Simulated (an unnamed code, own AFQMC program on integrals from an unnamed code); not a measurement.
# ScNH₂Cl₂+ (doublet): quantum Monte Carlo beside coupled cluster as a vertical ion, def2-TZVP

Aim: compute ScNH₂Cl₂+ (doublet) with auxiliary-field quantum Monte Carlo on the same integrals as coupled cluster, and set the energies side by side.

Computed with the unnamed code, Gaussian basis, and an in-house AFQMC program on its integrals; all values are calculated. Level: def2-TZVP, frozen cores.

Plan: CCSD(T) on UHF; CCSD(T) on UHF; PBE (unrestricted); CCSD(T) on UHF; r2SCAN (unrestricted); PBE0 (unrestricted); B3LYP (unrestricted); wB97M-V (unrestricted); B2PLYP (unrestricted); Phaseless AFQMC, CISD trial on UHF.

1 further run of the same task is left out (it didn't finish). Runs told in other sessions of the task aren't counted.

## 1. The system

The geometry is that of the parent species, a PBE0/def2-SVP stationary point (not a proven minimum); the ion is not relaxed.

6 atoms, charge 1, spin multiplicity 2.

Atoms are counted from 1 here; the program's logs count them from 0.

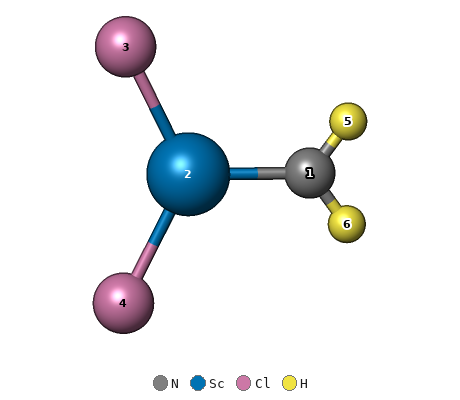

The structure; nitrogen grey, scandium blue, chlorine pink, hydrogen yellow; atoms are numbered from 1 in the order of the file.

## 2. CCSD(T) on UHF

File in.yaml:

```yaml
crystal:
  periodic: [false, false, false]
  atoms:
    - {symbol: N, position_ang: [-0.202099, 1.068753, -0.013134]}
    - {symbol: Sc, position_ang: [0.165321, -0.819529, -0.001885]}
    - {symbol: Cl, position_ang: [2.022827, -1.482984, 1.173143]}
    - {symbol: Cl, position_ang: [-1.307676, -2.139133, -1.167332]}
    - {symbol: H, position_ang: [0.348248, 1.790643, 0.450091]}
    - {symbol: H, position_ang: [-0.984521, 1.518351, -0.486983]}
basis:
  gaussian: {orbitals: def2-TZVP}
total_charge: 1
magnetization: {spin_polarized: true, initial_magnetization: 1}
correlation: {method: ccsd_t, electrons: outside_noble_gas, hamiltonian_folder: ham}
```

Run with:

```bash
$ dft run in.yaml --threads 1 --pin off --events-out ev --progress --plain --max-ram 15360MiB --backend cuda --devices 0, --max-vram 18GiB
```

Standard output, shortened:

```text
Functional definition: HF
  name "HF"
  cite "Fock, Z. Phys. 61, 126 (1930) doi:10.1007/BF01340294"
  parent pbe
[...]
1162 factors; integrals over basis functions are off by at most 9.3e-4 eV
[...]
mean field -47193.54881527 eV, -1734.3309300247 hartree, gradient 8.8e-6 eV, S^2 0.758478; 20 other end points of the search recorded, 0 dependent functions left out
determinant -47193.54881527 eV, -1734.3309300247 hartree, with singles and doubles -47211.12914587 eV, -1734.9769952580 hartree
determinant -47191.76238162 eV, -1734.2652797991 hartree, with singles and doubles -47209.79377741 eV, -1734.9279213723 hartree
determinant -47191.76038250 eV, -1734.2652063328 hartree, with singles and doubles -47209.79153069 eV, -1734.9278388068 hartree
determinant -47191.67130130 eV, -1734.2619326590 hartree, with singles and doubles -47209.69282969 eV, -1734.9242116120 hartree
determinant -47191.66916854 eV, -1734.2618542815 hartree, with singles and doubles -47209.69026066 eV, -1734.9241172017 hartree
determinant -47191.14301440 eV, -1734.2425184735 hartree, with singles and doubles -47209.72517473 eV, -1734.9254002702 hartree
determinant -47190.92524927 eV, -1734.2345157526 hartree, with singles and doubles -47209.08176881 eV, -1734.9017555387 hartree
determinant -47190.89119668 eV, -1734.2332643432 hartree, with singles and doubles -47209.51318531 eV, -1734.9176098029 hartree
determinant -47190.78999282 eV, -1734.2295451698 hartree, with singles and doubles -47209.41030925 eV, -1734.9138291772 hartree
determinant -47190.73671377 eV, -1734.2275872008 hartree, with singles and doubles -47209.41515101 eV, -1734.9140071088 hartree
determinant -47190.36228823 eV, -1734.2138273161 hartree, with singles and doubles -47208.22756396 eV, -1734.8703640896 hartree
determinant -47190.31590148 eV, -1734.2121226345 hartree, with singles and doubles -47209.00203008 eV, -1734.8988251944 hartree
20 core orbitals not correlated: weight in the atoms' cores, before any rotation towards them, 0.984 or more for the frozen orbitals, at most 0.012 for the correlated occupied ones
reference -47193.54881527 eV, -1734.3309300247 hartree; 12, 11 occupied and 130, 131 virtual orbitals, 1162 factors
second order -16.21836289 eV of doubles, -0.00000000 eV of singles
cycle   1  -17.46991003 eV  change   -7.0e-1 eV  update   2.4e-2
[...]
cycle  11  -17.50444195 eV  change   -5.5e-6 eV  update   2.1e-5
perturbative correction -0.75442979 eV, -0.0277247833 hartree
Total energy: -47211.80768700 eV, -1735.0019311848 hartree
```

Run time: 18 s. Hardware: 1 × NVIDIA H100 80GB HBM3 with 1 thread of AMD EPYC 7R13 (Zen 3), shared host; peak host memory 3.1 GiB.

From the report: ⟨S²⟩ of the determinant 0.758 (pure doublet: 0.75); correlation -18.2589 eV; T1 0.015; largest double amplitude 0.03.

This run also writes the integrals to the folder ham.

## 3. CCSD(T) on UHF

Edit in.yaml of step 2 so:

```diff
@@ -10,5 +10,5 @@
 basis:
-  gaussian: {orbitals: def2-TZVP}
+  gaussian: {orbitals: def2-TZVPP}
 total_charge: 1
 magnetization: {spin_polarized: true, initial_magnetization: 1}
-correlation: {method: ccsd_t, electrons: outside_noble_gas, hamiltonian_folder: ham}
+correlation: {method: ccsd_t, electrons: outside_noble_gas}
```

Same command.

Standard output, shortened:

```text
Functional definition: HF
  name "HF"
  cite "Fock, Z. Phys. 61, 126 (1930) doi:10.1007/BF01340294"
  parent pbe
[...]
1280 factors; integrals over basis functions are off by at most 9.9e-4 eV
[...]
mean field -47193.70151923 eV, -1734.3365417920 hartree, gradient 7.8e-6 eV, S^2 0.758552; 20 other end points of the search recorded, 0 dependent functions left out
determinant -47193.70151923 eV, -1734.3365417920 hartree, with singles and doubles -47211.68719645 eV, -1734.9975032387 hartree
determinant -47191.91031934 eV, -1734.2707164102 hartree, with singles and doubles -47210.36118368 eV, -1734.9487731682 hartree
determinant -47191.90847496 eV, -1734.2706486302 hartree, with singles and doubles -47210.35944623 eV, -1734.9487093180 hartree
determinant -47191.81795463 eV, -1734.2673220697 hartree, with singles and doubles -47210.25823361 eV, -1734.9449898229 hartree
[...]
determinant -47190.88230750 eV, -1734.2329376716 hartree, with singles and doubles -47209.98044907 eV, -1734.9347814294 hartree
determinant -47190.52249327 eV, -1734.2197147427 hartree, with singles and doubles -47208.78897590 eV, -1734.8909955980 hartree
determinant -47190.45904681 eV, -1734.2173831282 hartree, with singles and doubles -47209.56248304 eV, -1734.9194214611 hartree
20 core orbitals not correlated: weight in the atoms' cores, before any rotation towards them, 0.983 or more for the frozen orbitals, at most 0.012 for the correlated occupied ones
reference -47193.70151923 eV, -1734.3365417920 hartree; 12, 11 occupied and 175, 176 virtual orbitals, 1280 factors
second order -16.65076665 eV of doubles, -0.00000000 eV of singles
cycle   1  -17.84139316 eV  change   -8.1e-1 eV  update   2.6e-2
[...]
cycle  11  -17.88626689 eV  change   -2.0e-6 eV  update   2.4e-5
perturbative correction -0.78707577 eV, -0.0289245011 hartree
Total energy: -47212.37486189 eV, -1735.0227744775 hartree
```

Run time: 26 s. Hardware: 1 × NVIDIA H100 80GB HBM3 with 1 thread of AMD EPYC 7R13 (Zen 3), shared host; peak host memory 3.1 GiB.

From the report: ⟨S²⟩ of the determinant 0.759 (pure doublet: 0.75); correlation -18.6733 eV; T1 0.015; largest double amplitude 0.02.

## 4. PBE (unrestricted)

Edit in.yaml of step 3 so:

```diff
@@ -10,5 +10,6 @@
 basis:
-  gaussian: {orbitals: def2-TZVPP}
+  gaussian: {orbitals: def2-TZVP}
 total_charge: 1
 magnetization: {spin_polarized: true, initial_magnetization: 1}
-correlation: {method: ccsd_t, electrons: outside_noble_gas}
+hamiltonian: {xc: {name: PBE}}
+output: {orbitals: {seedname: orbitals}}
```

Run with:

```bash
$ dft run in.yaml --threads 1 --pin off --events-out ev --progress --plain --max-ram 5120MiB --backend cpu
```

Standard output, shortened:

```text
Functional definition: PBE
  name "PBE"
  cite "Perdew, Burke & Ernzerhof, Phys. Rev. Lett. 77, 3865 (1996) doi:10.1103/PhysRevLett.77.3865"
  parent pbe
[...]
1203 factors; their error is unknown
[...]
mean field -47247.10957537 eV, -1736.2992516538 hartree, gradient 2.7e-6 eV, S^2 0.756317; 10 other end points of the search recorded, 0 dependent functions left out
reference -47247.10962489 eV, -1736.2992534734 hartree; 32, 31 occupied and 130, 131 virtual orbitals, 1203 factors
Total energy: -47247.10962489 eV, -1736.2992534734 hartree
```

It took 47 s on 1 thread of AMD EPYC 7R13 (Zen 3), shared host; peak memory 3.1 GiB.

From the report: ⟨S²⟩ of the determinant 0.756 (pure doublet: 0.75).

## 5. CCSD(T) on UHF

Edit in.yaml of step 4 so:

```diff
@@ -10,6 +10,5 @@
 basis:
-  gaussian: {orbitals: def2-TZVP}
+  gaussian: {orbitals: "def2-QZVPP.json"}
 total_charge: 1
 magnetization: {spin_polarized: true, initial_magnetization: 1}
-hamiltonian: {xc: {name: PBE}}
-output: {orbitals: {seedname: orbitals}}
+correlation: {method: ccsd_t, electrons: outside_noble_gas}
```

Run with:

```bash
$ dft run in.yaml --threads 1 --pin off --events-out ev --progress --plain --max-ram 15360MiB --backend cuda --devices 0, --max-vram 18GiB
```

Standard output, shortened:

```text
Functional definition: HF
  name "HF"
  cite "Fock, Z. Phys. 61, 126 (1930) doi:10.1007/BF01340294"
  parent pbe
[...]
2150 factors; integrals over basis functions are off by at most 6.4e-4 eV
[...]
mean field -47194.84114782 eV, -1734.3784223700 hartree, gradient 2.8e-6 eV, S^2 0.758645; 10 other end points of the search recorded, 0 dependent functions left out
determinant -47194.84114782 eV, -1734.3784223700 hartree, with singles and doubles -47214.30971129 eV, -1735.0938788815 hartree
determinant -47193.06164962 eV, -1734.3130270173 hartree, with singles and doubles -47212.95777397 eV, -1735.0441961011 hartree
determinant -47193.05981580 eV, -1734.3129596259 hartree, with singles and doubles -47212.95586806 eV, -1735.0441260601 hartree
determinant -47192.43508158 eV, -1734.2900010667 hartree, with singles and doubles -47212.88868062 eV, -1735.0416569675 hartree
[...]
determinant -47192.08682998 eV, -1734.2772030564 hartree, with singles and doubles -47212.58076670 eV, -1735.0303413397 hartree
determinant -47192.03223343 eV, -1734.2751966701 hartree, with singles and doubles -47212.58934165 eV, -1735.0306564632 hartree
determinant -47191.61567912 eV, -1734.2598885816 hartree, with singles and doubles -47212.16901930 eV, -1735.0152099018 hartree
20 core orbitals not correlated: weight in the atoms' cores, before any rotation towards them, 0.983 or more for the frozen orbitals, at most 0.012 for the correlated occupied ones
reference -47194.84114782 eV, -1734.3784223700 hartree; 12, 11 occupied and 318, 319 virtual orbitals, 2150 factors
second order -18.11569848 eV of doubles, -0.00000000 eV of singles
cycle   1  -19.15695259 eV  change    -1.8e0 eV  update   2.9e-2
[...]
cycle  11  -19.22186271 eV  change    4.8e-6 eV  update   2.4e-5
perturbative correction -0.89679539 eV, -0.0329566229 hartree
Total energy: -47214.95980592 eV, -1735.1177694184 hartree
```

It took 71 s on 1 × NVIDIA H100 80GB HBM3 with 1 thread of AMD EPYC 7R13 (Zen 3), shared host; peak host memory 3.1 GiB.

From the report: ⟨S²⟩ of the determinant 0.759 (pure doublet: 0.75); correlation -20.1187 eV; T1 0.014; largest double amplitude 0.02.

## 6. r2SCAN (unrestricted)

Edit in.yaml of step 5 so:

```diff
@@ -10,5 +10,5 @@
 basis:
-  gaussian: {orbitals: "def2-QZVPP.json"}
+  gaussian: {orbitals: def2-TZVP}
 total_charge: 1
 magnetization: {spin_polarized: true, initial_magnetization: 1}
-correlation: {method: ccsd_t, electrons: outside_noble_gas}
+hamiltonian: {xc: {name: r2SCAN}}
```

Run with:

```bash
$ dft run in.yaml --threads 1 --pin off --events-out ev --progress --plain --max-ram 5120MiB --backend cpu
```

Standard output, shortened:

```text
Functional definition: r2SCAN
  name "r2SCAN"
  cite "Furness, Kaplan, Ning, Perdew & Sun, J. Phys. Chem. Lett. 11, 8208 (2020) doi:10.1021/acs.jpclett.0c02405"
  cite "Furness, Kaplan, Ning, Perdew & Sun, J. Phys. Chem. Lett. 11, 9248 (2020) doi:10.1021/acs.jpclett.0c03077"
  parent r2scan
[...]
1203 factors; their error is unknown
[...]
mean field -47261.74141893 eV, -1736.8369619868 hartree, gradient 3.4e-6 eV, S^2 0.762180; 10 other end points of the search recorded, 0 dependent functions left out
reference -47261.74143436 eV, -1736.8369625538 hartree; 32, 31 occupied and 130, 131 virtual orbitals, 1203 factors
Total energy: -47261.74143436 eV, -1736.8369625538 hartree
```

Wall time 1.9 min (1 thread of AMD EPYC 7R13 (Zen 3), shared host); peak memory 3.1 GiB.

From the report: ⟨S²⟩ of the determinant 0.762 (pure doublet: 0.75).

## 7. PBE0 (unrestricted)

Edit in.yaml of step 6 so:

```diff
@@ -13,2 +13,3 @@
 magnetization: {spin_polarized: true, initial_magnetization: 1}
-hamiltonian: {xc: {name: r2SCAN}}
+hamiltonian: {xc: {name: PBE0}}
+output: {orbitals: {seedname: orbitals}}
```

Launched as before.

Standard output, shortened:

```text
Functional definition: PBE0
  name "PBE0"
  cite "Adamo & Barone, J. Chem. Phys. 110, 6158 (1999) doi:10.1063/1.478522"
  cite "Perdew, Burke & Ernzerhof, Phys. Rev. Lett. 77, 3865 (1996) doi:10.1103/PhysRevLett.77.3865"
  parent pbe
[...]
1332 factors; their error is unknown
[...]
mean field -47249.67808124 eV, -1736.3936425034 hartree, gradient 5.5e-6 eV, S^2 0.755329; 10 other end points of the search recorded, 0 dependent functions left out
reference -47249.67811811 eV, -1736.3936438585 hartree; 32, 31 occupied and 130, 131 virtual orbitals, 1332 factors
Total energy: -47249.67811811 eV, -1736.3936438585 hartree
```

Run time: 37 s. Hardware: 1 thread of AMD EPYC 7R13 (Zen 3), shared host; peak memory 3.8 GiB.

From the report: ⟨S²⟩ of the determinant 0.755 (pure doublet: 0.75).

## 8. B3LYP (unrestricted)

Edit in.yaml of step 7 so:

```diff
@@ -13,3 +13,2 @@
 magnetization: {spin_polarized: true, initial_magnetization: 1}
-hamiltonian: {xc: {name: PBE0}}
-output: {orbitals: {seedname: orbitals}}
+hamiltonian: {xc: {name: B3LYP}}
```

Launched as before.

Standard output, shortened:

```text
Functional definition: B3LYP
  name "B3LYP"
  cite "Stephens, Devlin, Chabalowski & Frisch, J. Phys. Chem. 98, 11623 (1994) doi:10.1021/j100096a001"
  cite "Becke, Phys. Rev. A 38, 3098 (1988) doi:10.1103/PhysRevA.38.3098"
  cite "Lee, Yang & Parr, Phys. Rev. B 37, 785 (1988) doi:10.1103/PhysRevB.37.785"
  cite "Vosko, Wilk & Nusair, Can. J. Phys. 58, 1200 (1980) doi:10.1139/p80-159"
[...]
1322 factors; their error is unknown
[...]
mean field -47266.16960678 eV, -1736.9996948886 hartree, gradient 4.8e-6 eV, S^2 0.761045; 10 other end points of the search recorded, 0 dependent functions left out
reference -47266.16987674 eV, -1736.9997048095 hartree; 32, 31 occupied and 130, 131 virtual orbitals, 1322 factors
Total energy: -47266.16987674 eV, -1736.9997048095 hartree
```

It took 87 s on 1 thread of AMD EPYC 7R13 (Zen 3), shared host; peak memory 3.8 GiB.

From the report: ⟨S²⟩ of the determinant 0.761 (pure doublet: 0.75).

## 9. wB97M-V (unrestricted)

Edit in.yaml of step 8 so:

```diff
@@ -13,2 +13,3 @@
 magnetization: {spin_polarized: true, initial_magnetization: 1}
-hamiltonian: {xc: {name: B3LYP}}
+hamiltonian: {xc: {name: wB97M-V}}
+output: {orbitals: {seedname: orbitals}}
```

Launched as before.

Standard output, shortened:

```text
Functional definition: wB97M-V
  name "wB97M-V"
  cite "Mardirossian & Head-Gordon, J. Chem. Phys. 144, 214110 (2016) doi:10.1063/1.4952647"
  cite "Becke, J. Chem. Phys. 107, 8554 (1997) doi:10.1063/1.475007"
  cite "Vydrov & Van Voorhis, J. Chem. Phys. 133, 244103 (2010) doi:10.1063/1.3521275"
  # Of w^i u^j: cxij and so on, Table III.
[...]
  gx(w, u) = 1 - cx + cx01*u + cx10*w
  gss(w, u) = css00 + css04*u^4 + css10*w + css20*w^2 + css43*w^4*u^3
  gos(w, u) = cos00 + cos10*w + (cos20 + cos21*u)*w^2 + (cos60 + cos61*u)*w^6
[...]
      + integral(e_c_pw_mod_opposite_spin*gos(b97_w_opposite, b97_u_opposite)) + vv10(b, c)
1286 factors; their error is unknown
250 factors; integrals over basis functions are off by at most 1.1e-5 eV
[...]
mean field -47261.60809687 eV, -1736.8320624913 hartree, gradient 2.3e-5 eV, S^2 0.752901; 2 other end points of the search recorded, 0 dependent functions left out
reference -47261.60815652 eV, -1736.8320646837 hartree; 32, 31 occupied and 130, 131 virtual orbitals, 1286 factors
Total energy: -47261.60815652 eV, -1736.8320646837 hartree
```

Wall time 48 s (1 thread of AMD EPYC 7R13 (Zen 3), shared host); peak memory 3.8 GiB.

From the report: ⟨S²⟩ of the determinant 0.753 (pure doublet: 0.75).

## 10. B2PLYP (unrestricted)

Edit in.yaml of step 9 so:

```diff
@@ -13,3 +13,3 @@
 magnetization: {spin_polarized: true, initial_magnetization: 1}
-hamiltonian: {xc: {name: wB97M-V}}
-output: {orbitals: {seedname: orbitals}}
+hamiltonian: {xc: {name: B2PLYP}}
+correlation: {electrons: outside_noble_gas}
```

Same command.

Standard output, shortened:

```text
Functional definition: B2PLYP
  name "B2PLYP"
  cite "Grimme, J. Chem. Phys. 124, 034108 (2006) doi:10.1063/1.2148954"
  cite "Becke, Phys. Rev. A 38, 3098 (1988) doi:10.1103/PhysRevA.38.3098"
  cite "Lee, Yang & Parr, Phys. Rev. B 37, 785 (1988) doi:10.1103/PhysRevB.37.785"
[...]
1162 factors; integrals over basis functions are off by at most 9.3e-4 eV
[...]
mean field -47244.75341193 eV, -1736.2126642443 hartree, gradient 2.5e-6 eV, S^2 0.754657; 2 other end points of the search recorded, 0 dependent functions left out
20 core orbitals not correlated: weight in the atoms' cores, before any rotation towards them, 0.987 or more for the frozen orbitals, at most 0.009 for the correlated occupied ones
reference -47244.75358216 eV, -1736.2126705004 hartree; 12, 11 occupied and 130, 131 virtual orbitals, 1162 factors
second order -20.28672811 eV of doubles, -0.00000000 eV of singles
Total energy: -47250.23099875 eV, -1736.4139618473 hartree
```

Run time: 38 s. Hardware: 1 thread of AMD EPYC 7R13 (Zen 3), shared host; peak memory 3.8 GiB.

From the report: ⟨S²⟩ of the determinant 0.755 (pure doublet: 0.75).

## 11. Phaseless AFQMC, CISD trial on UHF

It reads the integrals that the CCSD(T) run on this determinant wrote.

Run with:

```bash
$ afqmc ham --method phaseless --trial cisd --walkers 400 --populations 10 --least-time 60 --time-step 0.005 --steps-per-block 50 --equilibration-blocks 40 --max-blocks 4000 --target-error 0.00029 --factor-cut 1e-05 --start spin_pure --seed 5623 --release-times 0.24,0.48,0.8,1.2 --release-step 0.04 --release-every 5 --taylor-order 6
```

Standard output:

```text
orbitals 142  electrons 12 11  factors 1081 of 1162
reference energy -1734.33093002 Eh
CCSD correlation -0.64327681 Eh in 15 cycles, weight of the determinant in the CISD state 0.7923
energy of the start -1734.973520 Eh
 block  time / (1/Eh)  mean weight  energy / Eh
     1     0.250  0.9978  -1734.952519
     2     0.500  0.9984  -1734.967574
     3     0.750  0.9977  -1734.983862
     4     1.000  1.0023  -1734.991034
     5     1.250  1.0011  -1734.992843
     6     1.500  0.9996  -1734.995887
     7     1.750  1.0003  -1734.996137
     8     2.000  1.0009  -1734.997329
     9     2.250  1.0001  -1735.000171
    10     2.500  0.9993  -1735.001026
    11     2.750  0.9977  -1735.003912
    16     4.000  1.0008  -1735.011162
    21     5.250  1.0005  -1735.000181
    26     6.500  1.0019  -1735.002199
    31     7.750  1.0004  -1734.999598
    36     9.000  1.0004  -1735.002578
    41    10.250  0.9995  -1735.002423
    46    11.500  0.9995  -1734.997589
    51    12.750  1.0010  -1735.004848
    56    14.000  1.0005  -1735.009138
    61    15.250  1.0028  -1735.004689
    66    16.500  1.0018  -1735.002625
    71    17.750  0.9994  -1735.001026
    76    19.000  1.0019  -1735.007383
    81    20.250  0.9993  -1735.000242
    86    21.500  0.9988  -1735.000773
    91    22.750  1.0007  -1734.999414
    96    24.000  1.0007  -1735.004863
   101    25.250  0.9987  -1735.004322
   106    26.500  1.0020  -1734.997981
   111    27.750  0.9992  -1735.004575
   116    29.000  0.9995  -1735.001810
   121    30.250  1.0025  -1735.000850
   126    31.500  0.9998  -1735.005028
   131    32.750  1.0017  -1735.001118
   136    34.000  0.9999  -1735.004684
   141    35.250  0.9998  -1735.009959
   146    36.500  0.9981  -1734.995109
   151    37.750  1.0016  -1735.001684
   156    39.000  0.9989  -1735.005137
   161    40.250  0.9963  -1734.996726
   166    41.500  0.9994  -1734.989488
   171    42.750  1.0008  -1734.995120
   176    44.000  1.0005  -1734.997828
   181    45.250  0.9977  -1735.001651
   186    46.500  1.0026  -1735.001125
   191    47.750  1.0002  -1735.008621
   196    49.000  1.0011  -1735.002734
   201    50.250  1.0014  -1735.005300
   206    51.500  0.9992  -1734.993132
   211    52.750  1.0008  -1734.995890
   216    54.000  0.9985  -1735.003052
   221    55.250  1.0020  -1735.000860
   226    56.500  1.0037  -1734.998493
   231    57.750  1.0032  -1735.000768
error from the spread of 10 populations
released: time / (1/Eh)  energy / Eh  error  mean overlap
  0.24  -1735.002934  0.000463  0.9902
  0.48  -1735.004140  0.000589  0.9839
  0.80  -1735.005991  0.001397  0.9693
  1.20  -1735.003877  0.001334  0.9612
energy -1735.001712 +/- 0.000784 Eh
```

Energy -47211.8017 ± 0.0213 eV. Caveats: constraint bias not in the error; error above the target.

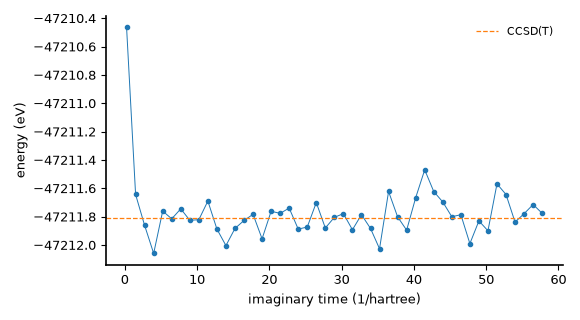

Block energies along the walk.

## 12. All levels side by side

On the UHF determinant, counted from CCSD(T) (a yardstick, not exact):

```
                                               level  energy (eV)  from CCSD(T) (kcal/mol)  statistical error (kcal/mol)
                                                  HF  -47193.5488                  +421.06                                       
                                                 MP2  -47209.7672                   +47.06                                       
                                                CCSD  -47211.0533                   +17.40                                       
                                             CCSD(T)  -47211.8077                     0.00                                       
Phaseless AFQMC, CISD trial, step 0.005, 400 walkers  -47211.8017                    +0.14                          0.49
```

The functionals' totals stand on their own zeros and serve differences with other points: PBE -47247.110 eV; r2SCAN -47261.741 eV; PBE0 -47249.678 eV; B3LYP -47266.170 eV; wB97M-V -47261.608 eV; B2PLYP -47250.231 eV.

## 13. Results

```
                                       quantity                  value
Phaseless AFQMC, CISD trial on UHF from CCSD(T)  +0.14 ± 0.49 kcal/mol
```

On UHF the phaseless walk with the CISD trial lies +0.14 kcal/mol from CCSD(T), within three error bars. Error bars are statistical and leave out the constraint, the time step and what remains of the start.
